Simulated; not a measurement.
# BP (F-43m): V_B-C_P, q = −2, part 2 of 2

Wanted: the geometry of V_B-C_P at charge −2 in BP (F-43m), and the states that it brings. We take a cell of 54 host atoms with 1 site emptied and C put on another atom's site.

Plane-wave PAW DFT, r2SCAN; relaxation and single points of a defect supercell at fixed charge in a uniform background.

So far: The structure; Relaxing the atoms, r2SCAN.

In doubt: warnings of the run leave room for a lower electronic state (steps 2, 3), so energies may not be the lowest and differences between runs may mislead.

**2. Relaxing the atoms, r2SCAN (continued)**

Level of this step: plane-wave PAW DFT, r2SCAN; relaxation of all atoms of a defect supercell at fixed charge in a uniform background; PAW set soft_1.

The steps of the relaxation:

| step | energy less that of the first step (eV) | largest force component (eV/Å) |
| --- | --- | --- |
| 1 | 0.0000 | 2.1729 |
| 2 | -2.4529 | 1.5801 |
| 3 | -3.4571 | 0.7229 |
| 4 | -3.5116 | 0.3560 |
| 5 | -3.5335 | 0.0676 |
| 6 | -3.5341 | 0.0119 |
| 7 | -3.5342 | 0.0076 |
| 8 | -3.5342 | 0.0053 |
| 9 | -3.5343 | 0.0054 |
| 10 | -3.5343 | 0.0041 |

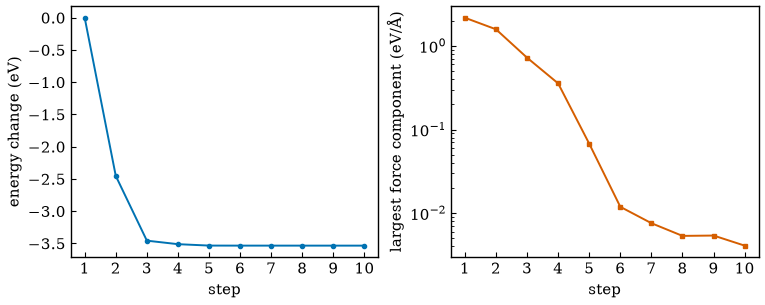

Energy and largest force along the relaxation.

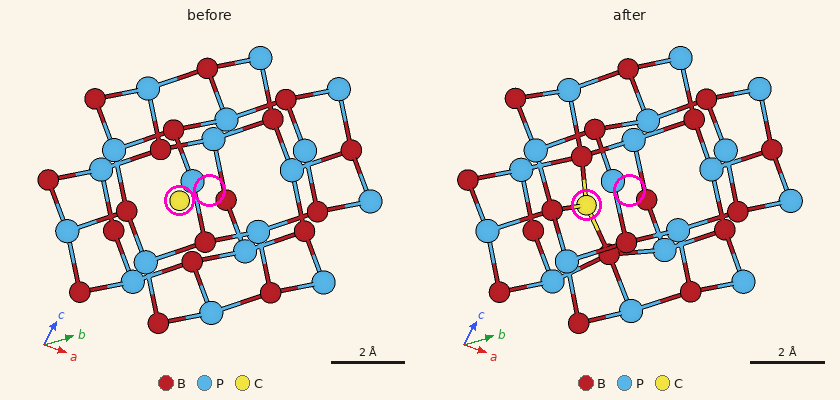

Before and after: the atoms that start within 5 Å of the centre. C22, which moves most, is ringed if it is among them. A ring with no atom in it marks the empty centre.

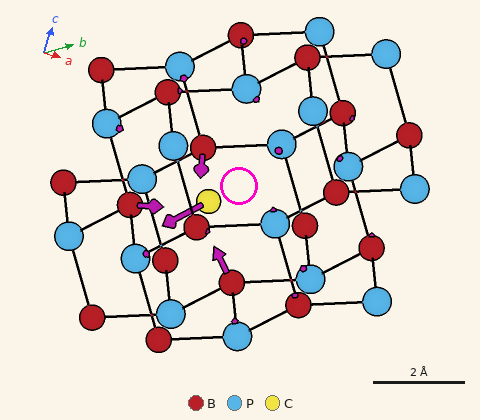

Displacements in the relaxation from the typed sites near the centre, exaggerated, the mean shift taken out; the longest in the cell stands for 0.44 Å. A ring marks the centre wherever it is empty.

The atoms that moved most (Å, from the sites as typed, ahead of the random displacement, the mean shift of all atoms taken out):

| atom | dx | dy | dz | length |
| --- | --- | --- | --- | --- |
| C22 | -0.255 | -0.255 | -0.250 | 0.439 |
| B41 | 0.116 | -0.177 | 0.122 | 0.244 |
| B29 | -0.177 | 0.116 | 0.122 | 0.244 |
| B45 | 0.113 | 0.112 | -0.175 | 0.237 |
| P6 | -0.035 | 0.014 | 0.045 | 0.059 |
| P36 | 0.014 | -0.035 | 0.045 | 0.059 |
| P38 | 0.040 | 0.015 | -0.034 | 0.055 |
| P26 | 0.015 | 0.040 | -0.034 | 0.054 |

The largest force component ends at 0.0041 eV/Å, within the tolerance of 0.02 eV/Å. The energy fell by 3.53 eV, counted from the randomly displaced start.

The atoms nearest to the centre after the run:

| atom | distance (Å) |
| --- | --- |
| C22 | 1.418 |
| B29 | 2.269 |
| B41 | 2.270 |
| B45 | 2.278 |
| P24 | 2.447 |
| P28 | 2.450 |
| P40 | 2.451 |
| P6 | 3.296 |
| P36 | 3.297 |
| P26 | 3.299 |
| P38 | 3.300 |
| P10 | 3.301 |
| P51 | 3.302 |
| B25 | 3.334 |
| B37 | 3.336 |
| B9 | 3.338 |

**3. Single point on the relaxed structure**

This run also reports how far each state near the gap is spread.

Input file qm2.point/input.yaml:

```yaml
crystal:
  checkpoint: "../qm2.relax.run"
  host: checkpoint
total_charge: -2
basis:
  ecutwfc: 500
  xc_grid: 2
hamiltonian:
  xc: r2scan
  pseudopotentials: { kind: paw, paw: { folder: soft_1 } }
kpoints:
  mp_grid: { grid: [2, 2, 2], shift: [0.5, 0.5, 0.5] }
scf:
  occupations: { method: fixed }
  max_iter: 100
output:
  forces: true
  eigenvalues: true
  charged_corrections:
    epsilon: 9.31
    static_epsilon: 9.42
    defect_position: [0.625, 0.291667, 0.625]
  eigenstates: { localisation: true }
  populations: true
checkpoint:
  read: "../qm2.relax.run"
  write: "../qm2.point.run"
  compress: false
  write_wavefunctions: false
  write_every: 100000
```

Started as:

```
dft run input.yaml --threads 4 --pin off --max-ram 7536MiB --backend cpu --events-out ev --progress --plain --runs-dir out
```

Numbers of over 12 decimals in the logs are rounded to 6 here.

Output:

```text
[...]
crystal.checkpoint: the structure is that of <dir>, a `relax` run, at its step 10: its result, under r2scan at a charge of -2 e; 53 atoms read, 0 with a starting moment; crystal.structure_sha256 for this input is
[...]
Crystal: 53 atoms, lattice volume = 630.129 Å³
Basis set: ecut = 500 eV, 16049 PW (Γ), exchange–correlation on 144×144×144 points (8 copies of the dense FFT grid, shifted against one another)
Bands: 160, of which v1, the nominal top of the filled ones, is band 107 counted from 1 (106 counted from 0)
Symmetry: 1 space group operations
[...]
k-points: 4 of 8 (time reversal used)
[...]
Stability of the state it starts from, as read at its close in the unpolarized treatment: read negative (Ritz values of 1 − χ₀K, real part plus size of imaginary part, from -110 to -44, by its mixing steps under no symmetry). [...]
[...]
SCF iter   1: F=—  HF=-24061.736560 eV  |F-HF|=—  |Δ(HF+E_count)|=         —  Δρ=2.42e-6  dr2=9.47e-8  dr2_τ=7.30e-10  ethr=1.41e-10  ⟨swp⟩=3.0  Hψ=1495  notcnv=0
[...]
SCF iter   3: F=-24061.736560 eV  HF=-24061.736560 eV  |F-HF|=2.29e-10  |Δ(HF+E_count)|=   2.43e-7  Δρ=1.49e-7  dr2=3.07e-10  dr2_τ=2.42e-12  ethr=4.43e-11  ⟨swp⟩=3.0  Hψ=1767  notcnv=0
SCF 1 converged in 3 iterations: F = -24061.736560 eV  dr2 = 3.07e-10
[...]
Following the negative reading down, search 1: the free energy F (with its fill's electron-count term) along its direction. At the converged state itself: F - F(close) = +2.547e-11 eV
  point 1 (+, 4.0e-4 eV away): F - F(close) = +9.379e-2 eV
  point 2 (-, 4.0e-4 eV away): F - F(close) = +1.042e-1 eV
The result is that of the SCF whose close was followed: no lower state was reached; 0 iterations were spent on what was left
SCF converged after 3 iterations
Free energy (F): -24061.736560 eV
[...]
Internal energy: -24061.736560 eV  (E = F + TS)
E sigma→0 (E₀):  -24061.736560 eV
Fermi energy:    9.898338 eV
[...]
--- Forces (eV/Å), atoms counted from 1 ---
  atom   1  B     -0.00015871    -0.00013888     0.00016310
  atom   2  P      0.00003295    -0.00194103     0.00016181
  [... 3 atoms left out ...]
  atom   6  P      0.00082149     0.00001332     0.00173055
  [... 15 atoms left out ...]
  atom  22  C     -0.00275650    -0.00033472     0.00399832
  [... 1 atom left out ...]
  atom  24  P      0.00035266    -0.00195933    -0.00075460
  [... 1 atom left out ...]
  atom  26  P     -0.00043395     0.00027361     0.00036591
  [... 1 atom left out ...]
  atom  28  P     -0.00063016    -0.00079728    -0.00197294
  atom  29  B      0.00145792    -0.00143595    -0.00206187
  [... 6 atoms left out ...]
  atom  36  P     -0.00050052     0.00026968     0.00111265
  [... 3 atoms left out ...]
  atom  40  P     -0.00076257    -0.00185537    -0.00107025
  atom  41  B      0.00017643     0.00077637    -0.00095440
  [... 3 atoms left out ...]
  atom  45  B      0.00192881     0.00153825    -0.00099555
  [... 8 atoms left out ...]
  max |Σ_I F_I| component: 4.59e-3 eV/Å
--- Charged-cell corrections in eV (Makov–Payne, q = -2.000 e, ε = 9.310 of the electrons, 9.420 with the ions) ---
[...]
E_corr1          = +1.042146  (monopole, q²α_M/2εL)
  F Makov-Payne    = n/a  (the rows are of the electrons' constant alone; dft place-levels tells what screens the charge)
[...]
--- Band table (eV) ---
[...]
[... further k-points left out ...]
--- Löwdin populations: 53 sites ---
  site symbol       q [e]
     0      B      3.6493
     1      P      4.3184
  [... 3 atoms left out ...]
     5      P      4.3772
  [... 15 atoms left out ...]
    21      C      4.2118
  [... 1 atom left out ...]
    23      P      4.6314
  [... 1 atom left out ...]
    25      P      4.3756
  [... 1 atom left out ...]
    27      P      4.7052
    28      B      3.4049
  [... 6 atoms left out ...]
    35      P      4.3772
  [... 3 atoms left out ...]
    39      P      4.7028
    40      B      3.4050
  [... 3 atoms left out ...]
    44      B      3.4035
  [... 8 atoms left out ...]
  spilling = 0.008464 (of n_electrons = 214.000000)
```

Run time: 1.8 min. Hardware: 4 threads of Arm Neoverse V2, shared host; peak memory 2.6 GiB; 6.9 min of CPU time.

The column dr2 measures how far the density is from self-consistency, as an energy; F and HF (Harris–Foulkes) agree once it is small.

From eigenstates.tsv, first k-point; energies on the run's zero. The participation number counts the atoms that a state is spread over, of 53; bands count from 0.

| spin | band | energy (eV) | occupation | participation | largest share on | share |
| --- | --- | --- | --- | --- | --- | --- |
| both | 101 | 7.536 | 2.00 | 44.5 | P46 | 0.03 |
| both | 102 | 7.625 | 2.00 | 44.3 | C22 | 0.05 |
| both | 103 | 8.311 | 2.00 | 44.3 | B33 | 0.04 |
| both | 104 | 8.314 | 2.00 | 44.2 | B19 | 0.04 |
| both | 105 | 9.453 | 2.00 | 6.9 | C22 | 0.36 |
| both | 106 | 9.898 | 2.00 | 7.7 | P28 | 0.25 |
| both | 107 | 9.903 | 0.00 | 8.3 | P24 | 0.30 |
| both | 108 | 10.770 | 0.00 | 50.3 | P18 | 0.03 |
| both | 109 | 10.776 | 0.00 | 50.0 | P8 | 0.03 |
| both | 110 | 10.827 | 0.00 | 47.7 | P14 | 0.04 |
| both | 111 | 11.081 | 0.00 | 45.2 | P42 | 0.03 |

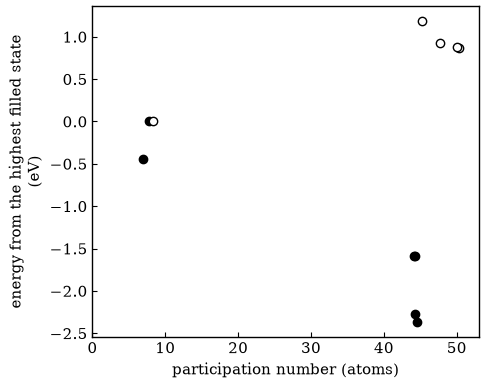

States next to the filling edge at the first k-point: energy against spread. Filled marks are occupied, open marks empty.

Valence electrons by atom (Löwdin), nearest atoms first, with the excess over far atoms of the same element, which can also hold differences between inequivalent host sites (the log counts sites from 0):

| atom | distance from the centre (Å) | electrons | excess |
| --- | --- | --- | --- |
| C22 | 1.42 | 4.212 | - |
| B29 | 2.27 | 3.405 | -0.244 |
| B41 | 2.27 | 3.405 | -0.244 |
| B45 | 2.28 | 3.403 | -0.246 |
| P24 | 2.45 | 4.631 | 0.310 |
| P28 | 2.45 | 4.705 | 0.383 |
| P40 | 2.45 | 4.703 | 0.381 |
| P6 | 3.30 | 4.377 | 0.055 |

From the caveats of place-levels on the r2SCAN run of this state at a 2×2×2 shifted mesh, each cut to its opening words:

- charge −2: how wide its charge is, is not read beside other atoms or cores, and a band state would take no correction
- charge −2: the far atoms show a dipole or second moment of the defect's charge, for which the correction takes or leaves out 0.374 eV: further moments aren't read, and [...]
- charge −2: flagged: negative dielectric reading
- charge −2: filled levels lie above empty ones at the fixed electron count

**4. Outcome**

* charge: −2
* total moment: none, the run has no spin polarisation
* energy over the lowest state of this charge, uncorrected: 0.19 eV
* energy gained in the first finished relaxation of this state as set up: 3.53 eV, from the randomly displaced start
* largest displacement from the ideal sites: 0.44 Å
* atoms nearest to the centre: C 1.42, B 2.27, B 2.27, B 2.28, P 2.45, P 2.45, P 2.45 Å
* states at the filling edge: highest filled above lowest empty

At charge −2 the cell relaxes by 3.53 eV from its start (a figure that depends in part on that start) in its first finished relaxation; after the last one (r2SCAN) atoms stand up to 0.44 Å from the ideal sites. place-levels (r2SCAN) holds charge −2 at 2 μB (lowest) and 0 μB (0.18 eV over the lowest), and puts (−1/−2) at 1.49 eV (no change of the lowest state) and (−2/−3) at 1.41 eV (with band filling) (no change of the lowest state) above the valence top, with a gap of 1.41 eV. Another run of this charge, with another spin or start, lies 0.19 eV lower under r2SCAN at a 2×2×2 shifted mesh, a margin that sampling or further relaxation can turn. The energy fell by 3.534 eV from the randomly displaced start; against the sites as typed, C22 ends farthest off, by 0.44 Å, once the mean shift is taken out. Under r2SCAN at a 2×2×2 shifted mesh, the highest filled level lies above the lowest empty one, over k-points or spin channels, which fixed occupations don't describe. Limits: r2SCAN makes the gap too small and tends to spread out bound carriers.

[Logs are printed without paths, hosts, clocks, repeated set-up lines and the standing remarks that a program may print on its own settings, such as how far it seeks lower states.]

[Hosts, paths, dates, database ids (printed as entryN), source tags and the programs' standing remarks are cut or masked in the printed files.]

[A defect's name tells the site on which it was built; relaxed atoms can leave that site.]

[For some hosts the program warned that the k-mesh of the response run may be too coarse for force constants and the static dielectric constant; such warnings are not shown here.]
